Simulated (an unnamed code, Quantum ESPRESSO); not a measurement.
# Monolayer H-MoSe2: surface electronic structure, part 2 of 7

Wanted: the bands by layer, the work function or ionisation potential, and valence spectra of monolayer H-MoSe2.

From the literature, measured:
- Band energy, valence band maximum at K minus that at Gamma: 0.44 eV (micro-ARPES; exfoliated monolayer, graphene cap, graphite support; 110 K; Monolayer on graphite with graphene cap; analyzer energy resolution about 50 meV). “Determination of band offsets, hybridization, and exciton binding in 2D semiconductor heterostructures”, 2017, pmc:5298850.
- Spin–orbit splitting, valence band splitting at K: 180 meV (ARPES (earlier work); monolayer MoSe2; rounded literature value quoted for comparison). Quoted in “Electronic Structure, Surface Doping, and Optical Response in Epitaxial WSe2 Thin Films”, 2016, arxiv:1603.06308.
- Band energy, conduction band Q point against Fermi level: 0.86 eV (scanning tunneling spectroscopy; MBE-grown single layer on graphite; 77 K; sample bias relative to Fermi level; depends on doping and substrate alignment; compare only differences between critical points). “Probing critical point energies of transition metal dichalcogenides: surprising indirect gap of single layer SL-WSe2”, 2014, arxiv:1412.8487.

The unnamed code and Quantum ESPRESSO 7.5; DFT, PBEsol, plane-wave PAW, default files, scalar-relativistic (the session's first sound run).

So far, gap on the k-mesh (eV): step 2 (relaxing the atoms) 1.59.

## Step 3: Bands by layer

The main run: bands along the zone's path, the projected DOS and the planar potential.

Contents of input.yaml:

```yaml
crystal:
  lattice:
    - [3.235761077, -3.0e-10, 0.0]
    - [-1.6178805383, 2.8022512934, 0.0]
    - [0.0, 0.0, 18.2255359994]
  atoms:
    - { symbol: Se, position: [0.0, 0.0, 0.5916481442] }
    - { symbol: Mo, position: [0.3333333333, 0.6666666667, 0.4999397769] }
    - { symbol: Se, position: [0.0, 0.0, 0.4082347449] }
kpoints:
  mp_grid: { grid: [12, 12, 1] }
scf:
  occupations: { method: fermi_dirac, width: 0.02 }
  n_extra_bands: 8
hamiltonian:
  xc: pbesol
  pseudopotentials: { kind: paw }
output:
  forces: true
  write_potential: true
  volumetric_format: []
  efg: { contact_densities: true }
  dos:
    projected: true
    de: 0.05
    e_range: [-30, 12]
    method: { smearing: { sigma: 0.12, scheme: gaussian } }
  eigenstates:
    kpoints:
      - [0.33333333, 0.33333333, 0.0]
      - [0.31666667, 0.31666667, 0.0]
      - [0.3, 0.3, 0.0]
      - [0.28333333, 0.28333333, 0.0]
      - [0.26666667, 0.26666667, 0.0]
      - [0.25, 0.25, 0.0]
      # [... 40 more points ...]
      - [0.36666667, 0.26666667, 0.0]
      - [0.35, 0.3, 0.0]
    e_range: [-8.0, 6.0]
    unfold:
      supercell_matrix: [[1, 0, 0], [0, 1, 0], [0, 0, 1]]
      layers:
        axis: 3
        edges: [0.188762, 0.431161, 0.467021, 0.532862, 0.568812, 0.811121]
```

On the command line:

```
> dft run input.yaml --threads 4 --pin off --max-ram 12288MiB --backend cpu --events-out ev --progress --plain --runs-dir out
```

Numbers of over 12 decimals in the logs are rounded to 6 here.

The log of the run:

```text
Warning: the atoms were moved onto the symmetric positions of the space group found under crystal.symmetry.tolerance 1.0e-5 (fractional; no operation is sought that the atoms, as they stand in a round, miss by more than twice it, and no atom is moved by as much as it), and the run uses the moved positions. Before a round's move an operation carried an atom to 4.05e-5 Å from where it should land, the largest such dist [...]
[...]
Mo: output.efg is read without spin–orbit coupling, which moves field gradients at and beside such atoms by some per cent and up to a factor of two; PAW files take it under magnetization.noncollinear and magnetization.spin_orbit
[...]
Crystal: 3 atoms, lattice volume = 165.259 Å³
Basis set: ecut = 420 eV, 3313 PW (Γ), exchange–correlation on 48×48×250 points (8 copies of the dense FFT grid, shifted against one another)
Bands: 31, of which v1, the nominal top of the filled ones, is band 23 counted from 1 (22 counted from 0)
Symmetry: 12 space group operations
[...]
k-points: 19 of 144 (time reversal used)
[...]
SCF iter   1: F=—  HF=-15747.983953 eV  |F-HF|=—  |Δ(HF+E_count)|=         —  Δρ=3.51e-3  dr2=8.45e-3  ethr=1.77e-3  ⟨swp⟩=9.4  Hψ=2947  notcnv=0  defer=2
[...]
SCF iter   7: F=-15747.986532 eV  HF=-15747.986532 eV  |F-HF|=1.27e-8  |Δ(HF+E_count)|=   7.39e-8  Δρ=2.13e-6  dr2=5.22e-9  ethr=1.86e-10  ⟨swp⟩=10.9  Hψ=4007  notcnv=0
SCF 1 converged in 7 iterations: F = -15747.986532 eV  dr2 = 5.22e-9
[...]
NSCF: frozen V_eff on 48 k-points
[...]
SCF converged after 7 iterations
Free energy (F): -15747.986532 eV
[...]
Internal energy: -15747.986532 eV  (E = F + TS)
E sigma→0 (E₀):  -15747.986532 eV
Fermi energy:    1.786015 eV
[...]
--- Forces (eV/Å), atoms counted from 1 ---
  atom   1  Se     0.00000000    -0.00000000     0.05804186
  atom   2  Mo    -0.00000000     0.00000000    -0.00000000
  atom   3  Se     0.00000000    -0.00000000    -0.05804186
  max |Σ_I F_I| component: 4.16e-17 eV/Å
--- PAW observables at the nuclei: V_zz in 10²¹ V/m², potentials from the cell's mean, atoms counted from 1 ---
  atom   1  Se V_zz =   -10.844203   η = 0.0000   by run symmetry: allowed
            electrostatic potential = -4702.358538 V   contact ρ = 262403.146754 e/Å³
  atom   2  Mo V_zz =    -6.050367   η = 0.0000   by run symmetry: allowed
            electrostatic potential = -6341.107137 V   contact ρ = 594300.239008 e/Å³
  atom   3  Se V_zz =   -10.844203   η = 0.0000   by run symmetry: allowed
            electrostatic potential = -4702.358538 V   contact ρ = 262403.146754 e/Å³
--- Band table (eV; the first three rows and the last of 19) ---
  k-point 0: bands = [... 19 lower, -1.0532, -0.0538, -0.0538, 0.5414, 4.0829, 4.0829, 4.3308, 4.3308, ... 4 higher]
  k-point 1: bands = [... 19 lower, -0.9958, -0.2227, 0.0444, 0.5280, 3.7772, 3.8431, 4.1705, 4.2339, ... 4 higher]
  k-point 2: bands = [... 19 lower, -0.7015, -0.6221, -0.0380, 0.4067, 3.1173, 3.4699, 3.7976, 4.5663, ... 4 higher]
  k-point 18: bands = [... 19 lower, -2.4396, -2.1151, -1.2426, 1.0029, 2.6897, 3.5186, 4.2863, 5.7149, ... 4 higher]
```

It took 13 s on 4 threads of Intel Xeon at 2.70GHz, shared host; peak memory 0.6 GiB.

In the SCF lines HF is the Harris–Foulkes energy and dr2 the Hartree energy of the density residual, in eV; the loop may stop once dr2 is under the threshold and the program's other checks hold. Hψ counts applications of the Hamiltonian.

Numbers from this step:

| Item | Value |
| --- | --- |
| free energy | -15747.9865 eV |
| Fermi energy | 1.786 eV |
| symmetry operations | 12 |
| zero of energy | valence-band maximum |
| share of occupied states in no projected shell | 0.0096 of the occupied states in the window |
| ionisation potential, upper face | 5.316 eV |
| upper vacuum level less the lowest empty level (Kohn–Sham affinity) | 3.728 eV |
| ionisation potential, lower face | 5.316 eV |

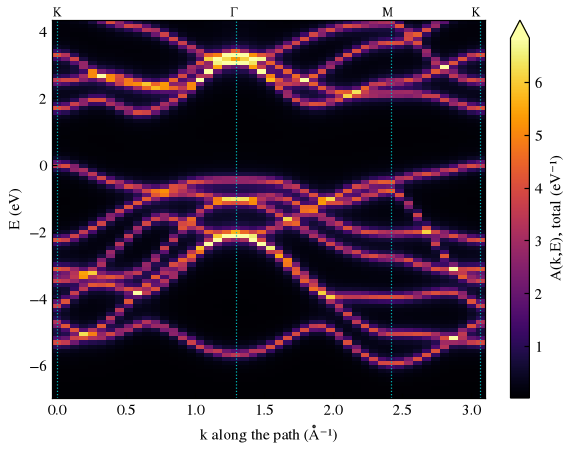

A(k,E), total over k along the path and E. Zero: valence-band maximum.

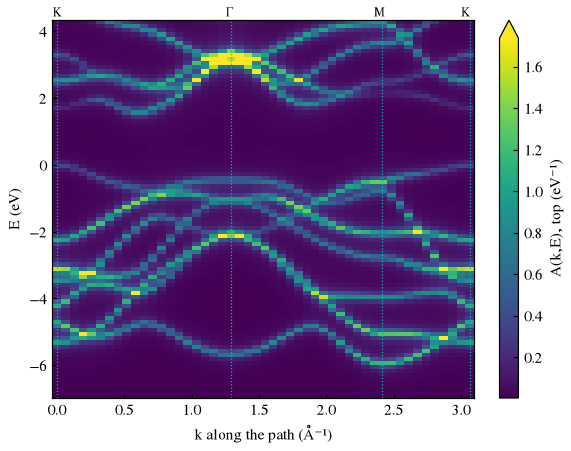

A(k,E), top over k along the path and E. Zero: valence-band maximum.

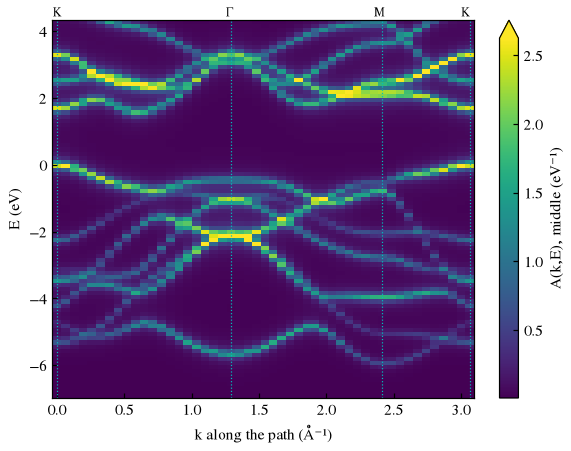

A(k,E), middle over k along the path and E. Zero: valence-band maximum.

Peaks of A(k,E) at the labelled points: for each region the eleven nearest the zero at most, each over 6 % of that point's highest, and the highest may be left out; weight and spread sum the levels within three half widths or 0.3 eV, so near peaks share levels. Peaks of the spectral function, the first 40 of 78 rows:

```
point  weight on  E (eV)  A (1/eV)  weight near the peak  rms spread of levels (eV)
    K      total    -5.3     4.083                     1                          0
    K      total   -4.76     4.137                     1                          0
    K      total   -4.18     4.126                     1                          0
    K      total   -3.44     4.285                     1                          0
    K      total   -3.12     4.281                     1                          0
    K      total   -2.24     4.006                     1                          0
    K      total       0     4.003                     1                          0
    K      total    1.68     4.035                     1                          0
    K      total    2.52      4.04                     1                          0
    K      total    3.28     4.052                     1                          0
    K        top    -5.3     0.996                 0.242                          0
    K        top   -4.76     1.306                 0.318                          0
    K        top   -4.18     1.177                 0.285                          0
    K        top   -3.44      1.02                 0.228                          0
    K        top   -3.12     1.632                 0.392                          0
    K        top   -2.24     1.038                 0.258                          0
    K        top       0      0.37                 0.092                          0
    K        top    1.68     0.182                 0.043                          0
    K        top    2.52     0.933                 0.234                          0
    K        top    3.28     0.467                 0.114                          0
    K     middle    -5.3     0.722                 0.179                          0
    K     middle   -4.76     0.301                 0.067                          0
    K     middle   -4.18     0.723                 0.175                          0
    K     middle   -3.44     1.536                 0.381                          0
    K     middle   -3.14     0.245                 0.035                          0
    K     middle   -2.24       0.9                 0.225                          0
    K     middle       0     2.816                 0.706                          0
    K     middle    1.68     2.476                 0.616                          0
    K     middle    2.52     1.526                 0.373                          0
    K     middle    3.28     2.523                 0.626                          0
    Γ      total   -5.66      3.99                     1                          0
    Γ      total    -2.1     11.12                     3                      0.023
    Γ      total   -1.06     8.109                     2                          0
    Γ      total   -0.46     4.145                     1                          0
    Γ      total    3.08     8.743                     4                      0.124
    Γ      total    3.32     8.741                     4                      0.124
    Γ        top   -5.66      0.81                 0.203                          0
    Γ        top   -2.08     1.814                 0.491                      0.023
    Γ        top   -1.06     1.137                 0.279                          0
    Γ        top   -0.46     0.723                 0.175                          0
```

The DOS has structure finer than the step of the table below, so its rows give means over 2 eV, whole bins alone (the curve runs from -16.2 to 6.16 eV). Peaks (eV: height): total -12.4: 4.51, -4.9: 3.92, -3.8: 5.40, 2.5: 5.36; Se 4p -4.9: 2.52, -3.8: 3.26, -3.1: 2.67, -1.4: 2.49; Mo 4d -0.5: 1.82, 2.0: 2.38, 2.5: 3.30, 4.2: 1.64; Se 4s -12.4: 3.81; Mo 5s -14.1: 0.210, -13.7: 0.198, -3.8: 0.222, 5.9: 0.416.

* holds the states left over by the projection beside any projected weight of its own. The DOS by E, zero at the valence-band maximum; means over each step; values in states/eV/cell:

```
E (eV)  total   Se 4p   Mo 4d    Se 4s    Mo 5s   Mo 5p*
   -14  0.650  0.0234  0.0193    0.495    0.107  0.00537
   -12   1.35  0.0324   0.145     1.13   0.0286  0.00936
   -10      0       0       0        0        0        0
    -8      0       0       0        0        0        0
    -6  0.918   0.598   0.241   0.0211   0.0450   0.0133
    -4   2.33    1.47   0.670   0.0934   0.0532   0.0394
    -2   2.56    1.53   0.925   0.0482   0.0134   0.0435
     0   1.19   0.500   0.652  0.00953  0.00912   0.0228
     2   2.53   0.839    1.53   0.0483   0.0286   0.0847
     4   1.51   0.698   0.655   0.0517  0.00413   0.0967
```

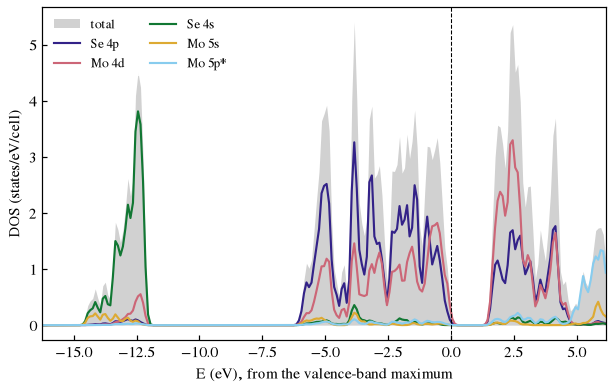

DOS against E.

Sums over each group's atoms; a table of it gives point samples, which can step over narrow peaks. Table of DOS of the group by E, zero at the valence-band maximum; values in states/eV:

```
E (eV)  layer 2: Mo 4d  layer 1: Se 4p  layer 3: Se 4p  layer 1: Se 4s  layer 3: Se 4s  layer 2: Mo 5s
 -15.0               0               0               0               0               0               0
 -12.5           0.428          0.0401          0.0401            1.61            1.61          0.0596
 -10.0               0               0               0               0               0               0
  -7.5               0               0               0               0               0               0
  -5.0            1.11            1.24            1.24          0.0397          0.0397          0.0856
  -2.5           0.632           0.448           0.448         0.00927         0.00927          0.0104
   0.0           0.258          0.0369          0.0369          9.3e-5          9.3e-5         0.00284
   2.5            3.03           0.781           0.781          0.0619          0.0619          0.0720
   5.0          0.0104         0.00634         0.00634         0.00580         0.00580          0.0226
```

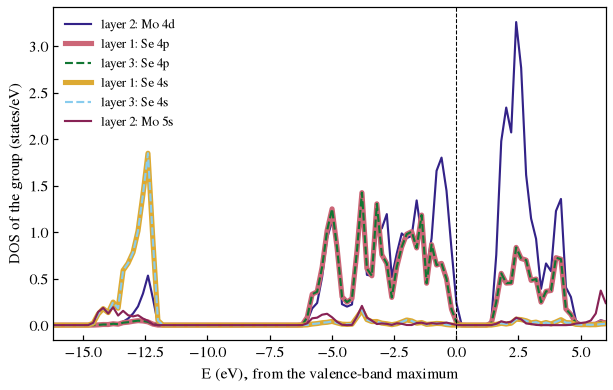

DOS of the group against E.

This run's widths, added to any smearing of the DOS itself: Gaussian 0.3 eV, Lorentzian 0.05 eV plus 0.08 an eV of depth. Table of intensity by binding energy, zero at the valence-band maximum; values in % of the maximum within 13 eV:

```
binding energy (eV)  21.2 eV  150 eV  1486.7 eV  8047.8 eV
                  0     21.8    19.2       21.1       4.24
                  2     90.3    79.4       92.8       29.0
                  4     68.4    65.3       75.2       28.6
                  6     17.2    16.1       18.8       7.19
                  8     1.37    3.04       2.99       2.31
                 10    0.543    5.99       5.27       5.71
                 12        -    62.9       53.9       62.6
                 14        -    34.6       29.6       35.4
                 16        -    4.73       4.07       4.75
```

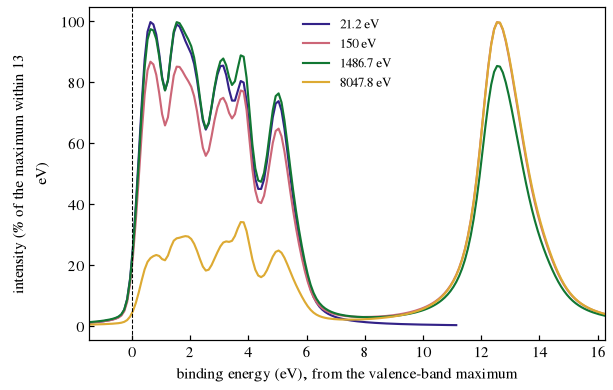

Intensity against binding energy.

Maxima picked by a test of local sharpness, so broad peaks and shoulders can be missing; peaks within 0.45 eV of a curve's cut are left out. Valence peaks, by row:

```
photon energy (eV)  binding energy (eV)  height (% of the maximum within 13 eV)  main shell  its share (%)
              21.2                5.017                                   74.16       Se 4p          65.87
              21.2                3.767                                   80.98       Se 4p          65.85
              21.2                3.117                                   85.87       Se 4p          62.51
              21.2                1.567                                   99.22       Se 4p          59.72
              21.2               0.6669                                     100       Mo 4d          58.02
               150                12.57                                     100       Se 4s          92.83
               150                5.017                                   65.08       Se 4p          56.88
               150                3.767                                   77.93       Se 4p          51.85
               150                3.117                                   75.12       Se 4p          54.15
               150                1.567                                   85.44       Se 4p          52.55
               150               0.6669                                   86.95       Mo 4d          60.15
              1487                12.57                                   85.61       Se 4s          91.22
              1487                5.017                                   76.69       Se 4p          63.97
              1487                3.767                                   89.53       Se 4p          59.81
              1487                3.117                                   88.01       Se 4p          61.25
              1487                1.567                                     100       Se 4p          59.51
              1487               0.6669                                   97.74       Mo 4d          54.35
              8048                12.57                                     100       Se 4s          98.03
              8048                5.017                                   24.89       Se 4p          68.66
              8048                3.767                                   34.51       Se 4p          54.06
              8048                1.867                                    29.6       Se 4p          68.46
              8048               0.8669                                   23.42       Se 4p          69.97
```

From the valence-band maximum. Planar mean, electrostatic potential against z:

```
z (Å)  planar mean, electrostatic potential (eV)
    0                                       5.32
    2                                       5.32
    4                                       5.31
    6                                       4.57
    8                                      -5.44
   10                                      -5.77
   12                                       3.83
   14                                       5.31
   16                                       5.32
   18                                       5.32
```

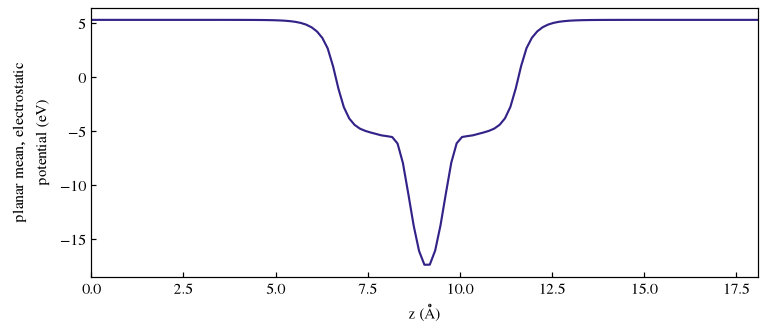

Planar mean, electrostatic potential, plotted against z.

The intensity has structure finer than the step of the table below, so its rows give means over 2 eV, whole bins alone (the curve runs from -16.2 to 1.46 eV). Peaks (eV: height): Se K-beta valence -2.4: 100.0; Se K-beta valence, E along x -2.8: 92.3; Se K-beta valence, E along y -2.8: 92.3; Se K-beta valence, E along z -2.0: 118; Se L3-N1 -12.6: 99.9.

Shapes are the site's partial DOS without matrix elements, which overweights lines from ligand s bands. The intensity by emission energy less the core level's binding energy, zero at the valence-band maximum; means over each step; values in % of the unpolarised maximum:

```
emission energy less the core level's binding energy (eV)  Se K-beta valence  Se K-beta valence, E along x  Se K-beta valence, E along y  Se K-beta valence, E along z  Se L3-N1  Mo L-beta2
                                                      -14               4.07                          4.25                          4.25                          3.71      56.9        6.91
                                                      -12               5.59                          5.76                          5.76                          5.24      73.7        10.3
                                                      -10               7.88                          8.04                          8.04                          7.58      16.9        6.98
                                                       -8               16.8                          17.5                          17.5                          15.4      6.03        10.8
                                                       -6               49.7                          52.2                          52.2                          44.8      5.43        34.4
                                                       -4               89.9                          85.9                          85.9                          98.0      9.31        72.0
                                                       -2               96.4                          88.0                          88.0                           113      6.75        95.9
                                                        0               52.4                          48.7                          48.7                          59.6      2.54        65.4
```

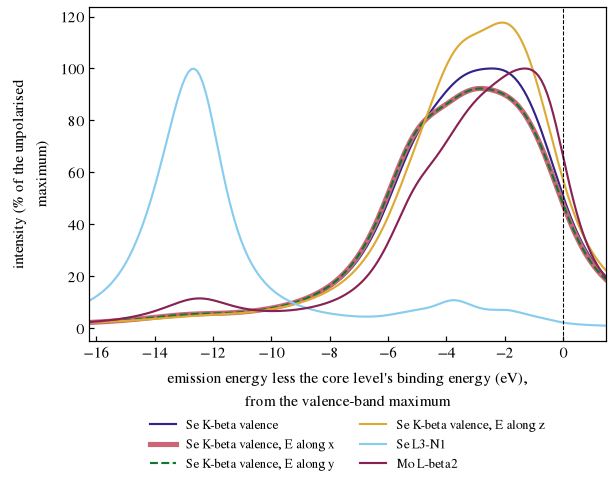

Intensity, plotted against emission energy less the core level's binding energy.

Sums over each group's atoms; left-over states aren't shared out by site. Site centres, by row:

```
  group  element  shell  occupied states  centre of occupied part (eV)  centre up to the window's top (eV)
layer 1       Se     4s              1.8                        -11.91                              -11.03
layer 1       Se     4p            4.156                        -3.119                              -1.441
layer 2       Mo     5s           0.5131                        -9.068                               -4.43
layer 2       Mo     4d            5.302                        -3.087                             -0.4279
layer 3       Se     4s              1.8                        -11.91                              -11.03
layer 3       Se     4p            4.156                        -3.119                              -1.441
```

Recipe: projected DOS times atomic cross section and asymmetry factor (linear light, 0° from the polarisation), occupied states only, Fermi edge at 77 K, a Lorentzian width of 0.05 eV growing by 0.08 eV per eV of binding energy, and a resolution of 0.3 eV. Each atom is damped by exp[−depth/(λ cos θ)], θ = 0° from the normal, λ from the universal curve. Curves are cut 10 eV under the photon energy, above any shell that the free atom's threshold puts out of reach, or at the lower edge of the window: 11.2 eV at 21.2 eV, 16.3 eV at 150 eV, 16.3 eV at 1486.7 eV and 16.3 eV at 8047.8 eV. A star in tables and legends marks shells that hold the states left over by the projection (1.0 % of the filled ones), a stand-in for orbitals that the files don't project on. Matrix elements of the solid and inelastic losses aren't modelled, nor non-dipole terms, which matter above 3 keV.

How the area divides among the shells (%):

```
shell  21.2 eV  150 eV  1486.7 eV  8047.8 eV
Se 4s      0.0    39.0       31.4       68.7
Se 4p     59.2    32.1       40.7       24.7
Mo 5s      0.0     1.1        0.9        2.3
Mo 4d     40.7    27.6       26.9        4.2
```

(Part 2 of 7 ends here.)

[Logs are printed without paths, hosts, clocks, repeated set-up lines and the standing remarks that a program may print on its own settings, such as how far it seeks lower states.]

[Hosts, paths, dates, database ids (printed as entryN), source tags and the programs' standing remarks are cut or masked in the printed files.]

[Maps of the electrostatic potential energy from the unnamed code leave out the sawtooth potential of an applied field or a dipole correction, so their vacuum need not be flat; work functions include it.]
